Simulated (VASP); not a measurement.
# Lu seen along its three axes

Lu in the hexagonal space group P6₃/mmc; a = 3.526 Å and c = 5.455 Å. Cell and atoms were relaxed with PBE in VASP.

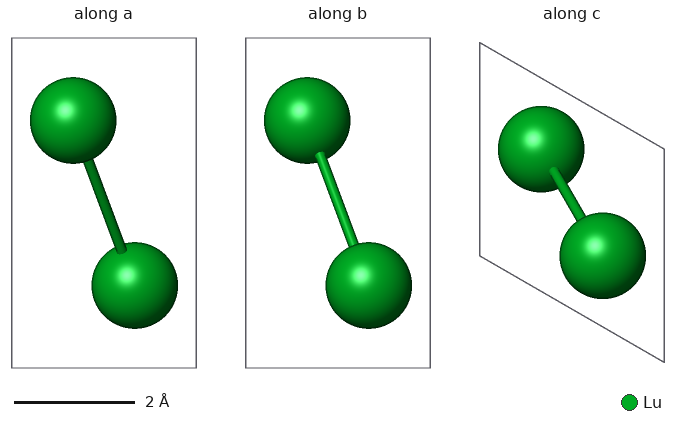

Down c the outline of the cell is a rhombus with angles of 60° and 120°, 3.53 Å on a side. The other two views show the cell's height c = 5.46 Å.

Cost of the run (VASP, cell relaxation, PBE, Lu, 2 atoms, k-mesh 6×6×4, cutoff 520 eV): 23 s of wall time on 2 MPI ranks of Intel Xeon Platinum 8559C (Emerald Rapids), shared host.
